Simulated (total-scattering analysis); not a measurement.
# The surroundings of an atom in glassy 80SiO₂–20Li₂O (mol %)

Glassy 80SiO₂–20Li₂O (mol %) at 300 K, in a periodic box of 600 atoms; classical molecular dynamics, Morse and Coulomb pair potential with partial charges (Pedone, Malavasi, Menziani, Cormack and Segre, J. Phys. Chem. B 110, 11780 (2006)). The density is 2.33 g/cm³. All curves are averages over 8.0 ps. How it was made: 600 atoms placed at random at 2.2 g/cm³, melted at 3500 K for 8 ps, cooled at 200 K/ps. So fast a quench leaves no time for crystals.

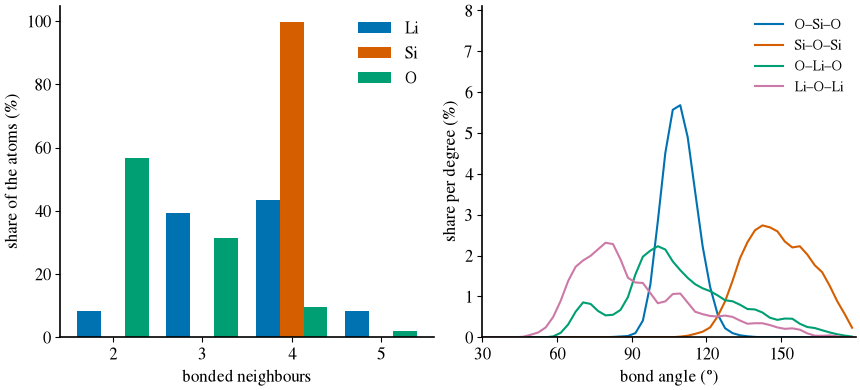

Two atoms count as bonded up to 2.06 Å for Si–O and 2.62 Å for Li–O, each the first minimum of its pair function. 43 % of the Li atoms have four neighbours (3.54 on average). Nearly all Si atoms have four neighbours. 57 % of the O atoms have two neighbours (2.58 on average). The O–Si–O angle is most often about 108°, near the 109.5° in a regular tetrahedron. The Si–O–Si angle is most often about 143°. The O–Li–O angle is most often about 101°. By bridging oxygens the silicon atoms divide into 6 % Q², 40 % Q³ and 54 % Q⁴, the groups that ²⁹Si NMR tells apart. 23 % of the oxygen atoms are bound to one network former alone (non-bridging). Of the rings in the network, those of six are the most common (29 %).

Values given without a source come from calculations.

Measured cost: 48 s on 1 thread of Arm Neoverse V2, shared host (LAMMPS, dynamics of 19603 steps in all, Li82Si159O359, 600 atoms).
